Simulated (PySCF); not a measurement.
**Run report: CHClNSi, property calculation**

System: CHClNSi, multiplicity 2.
Method: BP86/cc-pVDZ, UKS (PySCF 2.14.0).

The geometry comes from this level: PBE0-D4/def2-TZVP.

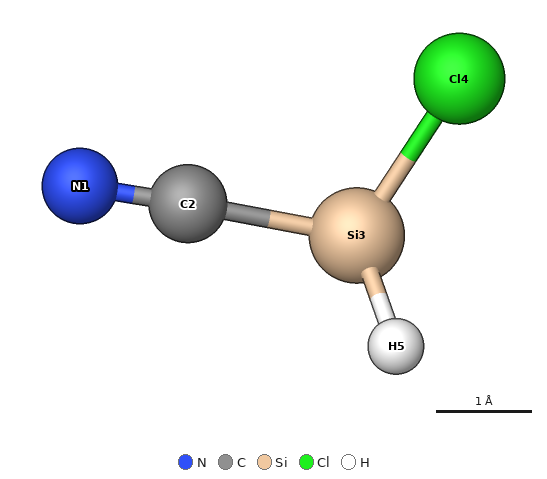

Fig. 1: The structure (ball-and-stick view, seen on its broad side; atoms are numbered from 1 in the order of the input). Bond lengths as drawn: Cl–Si 2.03 Å, C–N 1.15 Å, C–Si 1.83 Å and H–Si 1.48 Å.

Input file (calc.py)
```python
from pyscf import gto, dft

system = gto.M(
    atom='''
N     -2.589303     0.246609    -3.453474
C     -1.428822     0.014173    -1.621385
Si     0.199177    -0.586004     1.379500
Cl     3.855230    -1.532001     0.655735
H      0.058015     1.717761     2.961390
''',
    spin=1,
    verbose=4,
    unit='bohr',
    charge=0,
    max_memory=1860,
    basis='cc-pvdz',
)

myscf = dft.UKS(system)
myscf.xc = 'bp86'
myscf = myscf.density_fit(auxbasis='sto-3g')
myscf.grids.level = 4
myscf.conv_tol = 1e-10
myscf.kernel()
if not myscf.converged:
    myscf = myscf.newton().run(myscf.mo_coeff, myscf.mo_occ)

e_tot = myscf.e_tot
print('E(%s) = %.9f' % ('BP86', e_tot))
myscf.analyze()
quad = myscf.quad_moment()
```

Hardware: 1 thread of Intel Xeon (Sapphire Rapids), 16 GiB of memory available, shared host.

Launch command:
```bash
OMP_NUM_THREADS=1 python calc.py
```

Log
```
PySCF version 2.14.0

[INPUT] num. atoms = 5
[INPUT] num. electrons = 45
[INPUT] charge = 0
[INPUT] spin (= nelec alpha-beta = 2S) = 1
[INPUT] symmetry False subgroup None
[INPUT] Mole.unit = bohr
[INPUT] Symbol           X                Y                Z      unit          X                Y                Z       unit  Magmom
[INPUT]  1 N     -1.370200139767   0.130499862808  -1.827499739305 AA   -2.589303000000   0.246609000000  -3.453474000000 Bohr   0.0
[INPUT]  2 C     -0.756100040861   0.007500028610  -0.857999992128 AA   -1.428822000000   0.014173000000  -1.621385000000 Bohr   0.0
[INPUT]  3 Si     0.105399929339  -0.310099962308   0.729999962464 AA    0.199177000000  -0.586004000000   1.379500000000 Bohr   0.0
[INPUT]  4 Cl     2.040099858855  -0.810700016307   0.347000018403 AA    3.855230000000  -1.532001000000   0.655735000000 Bohr   0.0
[INPUT]  5 H      0.030700215892   0.908999975007   1.567100100646 AA    0.058015000000   1.717761000000   2.961390000000 Bohr   0.0

nuclear repulsion = 165.292701334415
number of shells = 23
number of NR pGTOs = 141
number of NR cGTOs = 69
basis = cc-pvdz
ecp = {}

******** <class 'pyscf.df.df_jk.DFUKS'> ********
method = DFUKS
initial guess = minao
damping factor = 0
level_shift factor = 0
DIIS = <class 'pyscf.scf.diis.CDIIS'>
diis_start_cycle = 1
diis_space = 8
diis_damp = 0
SCF conv_tol = 1e-10
SCF conv_tol_grad = None
SCF max_cycles = 50
direct_scf = False
number electrons alpha = 23  beta = 22
XC library pyscf.dft.libxc version 7.0.0
    S. Lehtola, C. Steigemann, M. J.T. Oliveira, and M. A.L. Marques.,  SoftwareX 7, 1–5 (2018)
XC functionals = bp86
    A. D. Becke.,  Phys. Rev. A 38, 3098 (1988)
    J. P. Perdew.,  Phys. Rev. B 33, 8822 (1986)
radial grids:
    Treutler-Ahlrichs [JCP 102, 346 (1995); DOI:10.1063/1.469408] (M4) radial grids

becke partition: Becke, JCP 88, 2547 (1988); DOI:10.1063/1.454033
pruning grids: <function nwchem_prune>
grids dens level: 4
symmetrized grids: False
atomic radii adjust function: <function treutler_atomic_radii_adjust>
small_rho_cutoff = 0
Set gradient conv threshold to 1e-05
tot grids = 129800
init E= -847.760221226791
  alpha nocc = 23  HOMO = -0.199744895939836  LUMO = -0.0900112394650456
  beta  nocc = 22  HOMO = -0.355746265210303  LUMO = -0.199744895939836

WARN: HOMO -0.199744895939836 >= LUMO -0.199744895939836

cycle= 1 E= -847.465515119763  delta_E= 0.295  |g|= 0.265  |ddm|=  1.7
  alpha nocc = 23  HOMO = -0.250678780199213  LUMO = -0.0602377218317085
  beta  nocc = 22  HOMO = -0.277490664894775  LUMO = -0.2078802761366
  HOMO = -0.250678780199  LUMO = -0.207880276137  gap/eV = 1.16461
cycle= 2 E= -847.247137690192  delta_E= 0.218  |g|= 0.665  |ddm|= 0.753
  alpha nocc = 23  HOMO = -0.230436934510372  LUMO = -0.0555305043885643
  beta  nocc = 22  HOMO = -0.299062977529081  LUMO = -0.177901392424431
  HOMO = -0.23043693451  LUMO = -0.177901392424  gap/eV = 1.42956
cycle= 3 E= -847.507619093186  delta_E= -0.26  |g|= 0.122  |ddm|= 0.54
  alpha nocc = 23  HOMO = -0.223618159226707  LUMO = -0.0524376491363556
  beta  nocc = 22  HOMO = -0.310447720138648  LUMO = -0.1682072692427
  HOMO = -0.223618159227  LUMO = -0.168207269243  gap/eV = 1.50781
cycle= 4 E= -847.514209186795  delta_E= -0.00659  |g|= 0.0436  |ddm|= 0.125
  alpha nocc = 23  HOMO = -0.225640005097694  LUMO = -0.0524078146893383
  beta  nocc = 22  HOMO = -0.303381165597433  LUMO = -0.166334851864732
  HOMO = -0.225640005098  LUMO = -0.166334851865  gap/eV = 1.61378
cycle= 5 E= -847.515368539947  delta_E= -0.00116  |g|= 0.00941  |ddm|= 0.0507
  alpha nocc = 23  HOMO = -0.226410601933133  LUMO = -0.0512552646485256
  beta  nocc = 22  HOMO = -0.304080041363247  LUMO = -0.166136590047318
  HOMO = -0.226410601933  LUMO = -0.166136590047  gap/eV = 1.64014
cycle= 6 E= -847.515438217135  delta_E= -6.97e-05  |g|= 0.00198  |ddm|= 0.0136
  alpha nocc = 23  HOMO = -0.226461797413752  LUMO = -0.0515793055449141
  beta  nocc = 22  HOMO = -0.304012896703612  LUMO = -0.166029292487603
  HOMO = -0.226461797414  LUMO = -0.166029292488  gap/eV = 1.64445
cycle= 7 E= -847.515440786952  delta_E= -2.57e-06  |g|= 0.000601  |ddm|= 0.00301
  alpha nocc = 23  HOMO = -0.226467513313774  LUMO = -0.0514392625258031
  beta  nocc = 22  HOMO = -0.304011445698015  LUMO = -0.165947217865721
  HOMO = -0.226467513314  LUMO = -0.165947217866  gap/eV = 1.64684
cycle= 8 E= -847.515441073395  delta_E= -2.86e-07  |g|= 0.000167  |ddm|= 0.000933
  alpha nocc = 23  HOMO = -0.22645405434333  LUMO = -0.0514417997857457
  beta  nocc = 22  HOMO = -0.303962489809098  LUMO = -0.165923717094922
  HOMO = -0.226454054343  LUMO = -0.165923717095  gap/eV = 1.64711
cycle= 9 E= -847.515441090751  delta_E= -1.74e-08  |g|= 3.39e-05  |ddm|= 0.000234
  alpha nocc = 23  HOMO = -0.226460118246673  LUMO = -0.0514463770507341
  beta  nocc = 22  HOMO = -0.303965319299721  LUMO = -0.165926062678361
  HOMO = -0.226460118247  LUMO = -0.165926062678  gap/eV = 1.64722
cycle= 10 E= -847.5154410923  delta_E= -1.55e-09  |g|= 1.17e-05  |ddm|= 6.9e-05
  alpha nocc = 23  HOMO = -0.226459555658066  LUMO = -0.0514449962981849
  beta  nocc = 22  HOMO = -0.303964914911522  LUMO = -0.165925278233714
  HOMO = -0.226459555658  LUMO = -0.165925278234  gap/eV = 1.64722
cycle= 11 E= -847.515441092489  delta_E= -1.89e-10  |g|= 4.39e-06  |ddm|= 2.21e-05
  alpha nocc = 23  HOMO = -0.226459530496473  LUMO = -0.0514448193922807
  beta  nocc = 22  HOMO = -0.303965128793392  LUMO = -0.165925246566271
  HOMO = -0.226459530496  LUMO = -0.165925246566  gap/eV = 1.64722
cycle= 12 E= -847.515441092513  delta_E= -2.39e-11  |g|= 1.77e-06  |ddm|= 9.02e-06
  alpha nocc = 23  HOMO = -0.226459404317567  LUMO = -0.0514449591284585
  beta  nocc = 22  HOMO = -0.303965128952144  LUMO = -0.165925242789716
  HOMO = -0.226459404318  LUMO = -0.16592524279  gap/eV = 1.64722
```

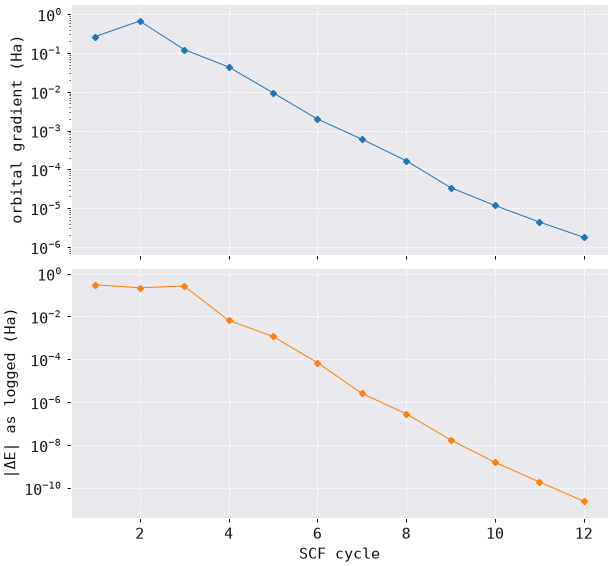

Fig. 2: Convergence of the self-consistent field: orbital gradient and size of the energy change against the SCF cycle. The residual comes down, with one marked jump up, by a factor of about 2.5, at step 2.

```
Extra cycle  E= -847.515441092506  delta_E= 6.93e-12  |g|= 4.13e-06  |ddm|= 4.41e-06
converged SCF energy = -847.515441092506  <S^2> = 0.75169285  2S+1 = 2.0016921
E(BP86) = -847.515441093
**** SCF Summaries ****
Total Energy =                        -847.515441092505853
Nuclear Repulsion Energy =             165.292701334414602
One-electron Energy =                -1491.521144639956219
Two-electron Energy =                  478.713002213035793
Two-electron Coulomb Energy =          540.762254351203296
DFT Exchange-Correlation Energy =      -62.049252138167489
HOMO-LUMO gap [eV] =                     1.647218436731379
**** MO energy ****
                             alpha | beta                alpha | beta
MO #1   energy= -101.93732330386   | -101.93655968457   occ= 1 | 1
MO #2   energy= -66.5990696050846  | -66.5966881239592  occ= 1 | 1
MO #3   energy= -14.8226657240675  | -14.8213086597737  occ= 1 | 1
MO #4   energy= -10.5976798981169  | -10.5975176601128  occ= 1 | 1
MO #5   energy= -9.3299251688871   | -9.32916262587659  occ= 1 | 1
MO #6   energy= -6.94562487533637  | -6.94472690986099  occ= 1 | 1
MO #7   energy= -6.94269970490991  | -6.94188745213403  occ= 1 | 1
MO #8   energy= -6.94236120932182  | -6.94097313487126  occ= 1 | 1
MO #9   energy= -5.28676137539566  | -5.28365553183033  occ= 1 | 1
MO #10  energy= -3.54040994308889  | -3.53746557357746  occ= 1 | 1
MO #11  energy= -3.53953873844676  | -3.53459971131792  occ= 1 | 1
MO #12  energy= -3.53563767817954  | -3.53210591294908  occ= 1 | 1
MO #13  energy= -0.929782749835504 | -0.926918573080563 occ= 1 | 1
MO #14  energy= -0.808402698554393 | -0.804292555249584 occ= 1 | 1
MO #15  energy= -0.590325253922771 | -0.581375103961795 occ= 1 | 1
MO #16  energy= -0.466143004404815 | -0.459794844287158 occ= 1 | 1
MO #17  energy= -0.415032571276553 | -0.409561077216071 occ= 1 | 1
MO #18  energy= -0.380546857324709 | -0.37737435784084  occ= 1 | 1
MO #19  energy= -0.342481510558986 | -0.332814856156028 occ= 1 | 1
MO #20  energy= -0.323708785663524 | -0.321673246965785 occ= 1 | 1
MO #21  energy= -0.317031228347648 | -0.311155620153891 occ= 1 | 1
MO #22  energy= -0.305776219559446 | -0.303965128952144 occ= 1 | 1
MO #23  energy= -0.226459404317567 | -0.165925242789716 occ= 1 | 0
MO #24  energy= -0.0591095900047369 | -0.0514449591284585 occ= 0 | 0
MO #25  energy= -0.0408666721362869 | -0.0246885069639835 occ= 0 | 0
MO #26  energy= 0.0276791894179995 | 0.0459038154826144 occ= 0 | 0
MO #27  energy= 0.0525867007055774 | 0.0625650047469004 occ= 0 | 0
MO #28  energy= 0.0830878314478753 | 0.106421558979003  occ= 0 | 0
MO #29  energy= 0.166358195146628  | 0.17466023557212   occ= 0 | 0
MO #30  energy= 0.225423538481664  | 0.236924973918168  occ= 0 | 0
MO #31  energy= 0.259464088500882  | 0.273999592275845  occ= 0 | 0
MO #32  energy= 0.290734121508533  | 0.318592253714801  occ= 0 | 0
MO #33  energy= 0.305549825077812  | 0.321541786872612  occ= 0 | 0
MO #34  energy= 0.314601319311065  | 0.327905667622593  occ= 0 | 0
MO #35  energy= 0.369097859928246  | 0.391485007316388  occ= 0 | 0
MO #36  energy= 0.427456568181565  | 0.451759541219559  occ= 0 | 0
MO #37  energy= 0.45068783664202   | 0.466703660660711  occ= 0 | 0
MO #38  energy= 0.494396129370962  | 0.499643144973241  occ= 0 | 0
MO #39  energy= 0.533910352525898  | 0.538617320733652  occ= 0 | 0
MO #40  energy= 0.562861762422516  | 0.564400403656881  occ= 0 | 0
MO #41  energy= 0.572519175155985  | 0.579184859264639  occ= 0 | 0
MO #42  energy= 0.603696295438743  | 0.609576689495366  occ= 0 | 0
MO #43  energy= 0.612044108328017  | 0.614839564517945  occ= 0 | 0
MO #44  energy= 0.629872107333253  | 0.63410728349907   occ= 0 | 0
MO #45  energy= 0.635096881557671  | 0.641501207348523  occ= 0 | 0
MO #46  energy= 0.680426345512586  | 0.684940443673237  occ= 0 | 0
MO #47  energy= 0.719305683163507  | 0.725777976729585  occ= 0 | 0
MO #48  energy= 0.746808153734574  | 0.751233810301488  occ= 0 | 0
MO #49  energy= 0.754964264335996  | 0.768542939095624  occ= 0 | 0
MO #50  energy= 0.785591354369593  | 0.792201801859845  occ= 0 | 0
MO #51  energy= 0.855653735848956  | 0.860833224336717  occ= 0 | 0
MO #52  energy= 0.872061967035094  | 0.873795846607273  occ= 0 | 0
MO #53  energy= 0.880495774055281  | 0.888903270806785  occ= 0 | 0
MO #54  energy= 1.00384310006651   | 1.00475702520346   occ= 0 | 0
MO #55  energy= 1.02414882055098   | 1.02697968375419   occ= 0 | 0
MO #56  energy= 1.05239825997694   | 1.05755373577153   occ= 0 | 0
MO #57  energy= 1.16822088931932   | 1.17328119558743   occ= 0 | 0
MO #58  energy= 1.20753893515614   | 1.21556090761576   occ= 0 | 0
MO #59  energy= 1.26959479353618   | 1.27598026136427   occ= 0 | 0
MO #60  energy= 1.35901841056385   | 1.36869784180767   occ= 0 | 0
MO #61  energy= 1.41995701817016   | 1.42687458131587   occ= 0 | 0
MO #62  energy= 1.48744419808895   | 1.49218368928293   occ= 0 | 0
MO #63  energy= 1.74536116617511   | 1.75106729558994   occ= 0 | 0
MO #64  energy= 1.75949120719097   | 1.76476343727277   occ= 0 | 0
MO #65  energy= 1.82407731908142   | 1.83347209581609   occ= 0 | 0
MO #66  energy= 2.24765185314663   | 2.25264585473352   occ= 0 | 0
MO #67  energy= 2.27260238226225   | 2.27441667619928   occ= 0 | 0
MO #68  energy= 2.39398175773895   | 2.39844220864022   occ= 0 | 0
MO #69  energy= 2.71252504657164   | 2.71480778629945   occ= 0 | 0

To work with the spin densities directly, `use mulliken_meta_spin()` only printing them here.

 ** Mulliken spin pop alpha/beta on meta-lowdin orthogonal AOs **
 ** Mulliken Spin Density (per AO)  **
spin_pop of  0 N 1s        0.00000
spin_pop of  0 N 2s        0.00113
spin_pop of  0 N 3s        0.00003
spin_pop of  0 N 2px       0.02730
spin_pop of  0 N 2py       0.05299
spin_pop of  0 N 2pz       0.00029
spin_pop of  0 N 3px       0.00006
spin_pop of  0 N 3py       0.00015
spin_pop of  0 N 3pz      -0.00001
spin_pop of  0 N 3dxy      0.00001
spin_pop of  0 N 3dyz      0.00007
spin_pop of  0 N 3dz^2    -0.00003
spin_pop of  0 N 3dxz      0.00005
spin_pop of  0 N 3dx2-y2    0.00002
spin_pop of  1 C 1s        0.00000
spin_pop of  1 C 2s        0.00565
spin_pop of  1 C 3s        0.00002
spin_pop of  1 C 2px      -0.00236
spin_pop of  1 C 2py      -0.01369
spin_pop of  1 C 2pz       0.00064
spin_pop of  1 C 3px       0.00010
spin_pop of  1 C 3py       0.00026
spin_pop of  1 C 3pz       0.00003
spin_pop of  1 C 3dxy      0.00004
spin_pop of  1 C 3dyz      0.00056
spin_pop of  1 C 3dz^2    -0.00001
spin_pop of  1 C 3dxz      0.00015
spin_pop of  1 C 3dx2-y2    0.00012
spin_pop of  2 Si 1s        0.00000
spin_pop of  2 Si 2s        0.00004
spin_pop of  2 Si 3s        0.20523
spin_pop of  2 Si 4s        0.00374
spin_pop of  2 Si 2px      -0.00000
spin_pop of  2 Si 2py       0.00001
spin_pop of  2 Si 2pz      -0.00000
spin_pop of  2 Si 3px       0.08903
spin_pop of  2 Si 3py       0.38194
spin_pop of  2 Si 3pz       0.11176
spin_pop of  2 Si 4px       0.00017
spin_pop of  2 Si 4py       0.00024
spin_pop of  2 Si 4pz       0.00035
spin_pop of  2 Si 3dxy      0.00414
spin_pop of  2 Si 3dyz      0.00086
spin_pop of  2 Si 3dz^2    -0.00003
spin_pop of  2 Si 3dxz      0.00009
spin_pop of  2 Si 3dx2-y2    0.00043
spin_pop of  3 Cl 1s        0.00000
spin_pop of  3 Cl 2s       -0.00000
spin_pop of  3 Cl 3s        0.00102
spin_pop of  3 Cl 4s        0.00007
spin_pop of  3 Cl 2px       0.00000
spin_pop of  3 Cl 2py       0.00000
spin_pop of  3 Cl 2pz       0.00000
spin_pop of  3 Cl 3px       0.03817
spin_pop of  3 Cl 3py       0.04747
spin_pop of  3 Cl 3pz       0.02156
spin_pop of  3 Cl 4px       0.00017
spin_pop of  3 Cl 4py       0.00081
spin_pop of  3 Cl 4pz       0.00023
spin_pop of  3 Cl 3dxy      0.00027
spin_pop of  3 Cl 3dyz      0.00000
spin_pop of  3 Cl 3dz^2    -0.00002
spin_pop of  3 Cl 3dxz      0.00003
spin_pop of  3 Cl 3dx2-y2   -0.00017
spin_pop of  4 H 1s        0.01771
spin_pop of  4 H 2s        0.00139
spin_pop of  4 H 2px       0.00002
spin_pop of  4 H 2py      -0.00060
spin_pop of  4 H 2pz       0.00028
 ** Mulliken Spin Density (per atom)  **
spin density of  0 N =      0.08207
spin density of  1 C =     -0.00848
spin density of  2 Si =      0.79798
spin density of  3 Cl =      0.10963
spin density of  4 H =      0.01881
 ** Mulliken pop alpha/beta on meta-lowdin orthogonal AOs **
 ** Mulliken pop       alpha | beta **
pop of  0 N 1s        0.99996 | 0.99996
pop of  0 N 2s        0.79045 | 0.78933
pop of  0 N 3s        0.00612 | 0.00609
pop of  0 N 2px       0.58168 | 0.55438
pop of  0 N 2py       0.53037 | 0.47738
pop of  0 N 2pz       0.66953 | 0.66924
pop of  0 N 3px       0.00031 | 0.00025
pop of  0 N 3py       0.00020 | 0.00005
pop of  0 N 3pz       0.00056 | 0.00057
pop of  0 N 3dxy      0.00062 | 0.00060
pop of  0 N 3dyz      0.00152 | 0.00146
pop of  0 N 3dz^2     0.00267 | 0.00269
pop of  0 N 3dxz      0.00311 | 0.00306
pop of  0 N 3dx2-y2    0.00070 | 0.00068
pop of  1 C 1s        0.99992 | 0.99992
pop of  1 C 2s        0.54156 | 0.53590
pop of  1 C 3s        0.00614 | 0.00612
pop of  1 C 2px       0.50432 | 0.50668
pop of  1 C 2py       0.48050 | 0.49420
pop of  1 C 2pz       0.53448 | 0.53384
pop of  1 C 3px       0.00236 | 0.00226
pop of  1 C 3py       0.00065 | 0.00039
pop of  1 C 3pz       0.00538 | 0.00535
pop of  1 C 3dxy      0.00050 | 0.00045
pop of  1 C 3dyz      0.00149 | 0.00093
pop of  1 C 3dz^2     0.00220 | 0.00221
pop of  1 C 3dxz      0.00246 | 0.00231
pop of  1 C 3dx2-y2    0.00063 | 0.00051
pop of  2 Si 1s        1.00000 | 1.00000
pop of  2 Si 2s        0.99997 | 0.99994
pop of  2 Si 3s        0.66739 | 0.46217
pop of  2 Si 4s        0.00982 | 0.00609
pop of  2 Si 2px       0.99995 | 0.99996
pop of  2 Si 2py       0.99997 | 0.99996
pop of  2 Si 2pz       0.99995 | 0.99995
pop of  2 Si 3px       0.31116 | 0.22213
pop of  2 Si 3py       0.61291 | 0.23097
pop of  2 Si 3pz       0.40711 | 0.29535
pop of  2 Si 4px       0.00806 | 0.00789
pop of  2 Si 4py       0.00804 | 0.00780
pop of  2 Si 4pz       0.00969 | 0.00934
pop of  2 Si 3dxy      0.00864 | 0.00450
pop of  2 Si 3dyz      0.00599 | 0.00513
pop of  2 Si 3dz^2     0.00540 | 0.00544
pop of  2 Si 3dxz      0.00809 | 0.00800
pop of  2 Si 3dx2-y2    0.00716 | 0.00673
pop of  3 Cl 1s        1.00000 | 1.00000
pop of  3 Cl 2s        0.99997 | 0.99997
pop of  3 Cl 3s        0.92799 | 0.92697
pop of  3 Cl 4s        0.00048 | 0.00041
pop of  3 Cl 2px       0.99994 | 0.99993
pop of  3 Cl 2py       0.99995 | 0.99995
pop of  3 Cl 2pz       0.99995 | 0.99995
pop of  3 Cl 3px       0.80300 | 0.76483
pop of  3 Cl 3py       0.96122 | 0.91375
pop of  3 Cl 3pz       0.95893 | 0.93737
pop of  3 Cl 4px       0.00236 | 0.00219
pop of  3 Cl 4py       0.00186 | 0.00105
pop of  3 Cl 4pz       0.00139 | 0.00117
pop of  3 Cl 3dxy      0.00184 | 0.00157
pop of  3 Cl 3dyz      0.00014 | 0.00014
pop of  3 Cl 3dz^2     0.00111 | 0.00113
pop of  3 Cl 3dxz      0.00134 | 0.00131
pop of  3 Cl 3dx2-y2    0.00288 | 0.00305
pop of  4 H 1s        0.56552 | 0.54781
pop of  4 H 2s        0.01961 | 0.01821
pop of  4 H 2px       0.00017 | 0.00015
pop of  4 H 2py       0.00719 | 0.00779
pop of  4 H 2pz       0.00342 | 0.00314
In total            23.00000 | 22.00000
 ** Mulliken atomic charges   ( Nelec_alpha | Nelec_beta ) **
charge of  0N =     -0.09354  (     3.58780      3.50574 )
charge of  1C =     -0.17369  (     3.08260      3.09109 )
charge of  2Si =      0.65936  (     7.06931      6.27133 )
charge of  3Cl =     -0.21911  (     8.66437      8.55474 )
charge of  4H =     -0.17302  (     0.59591      0.57710 )
Dipole moment(X, Y, Z, Debye):  0.44918,  0.14437,  2.42500
Traceless quadrupole moment (Debye*A):
```

Key numbers

- outcome: converged
- total energy: −847.515441 hartree
- basis functions: 69
- ⟨S²⟩: 0.752
- dipole moment: 2.47 D
- wall time: 11 s
- peak memory: 0.34 GiB

Also noted for this run: the logged alpha LUMO, the gap or both are in doubt.
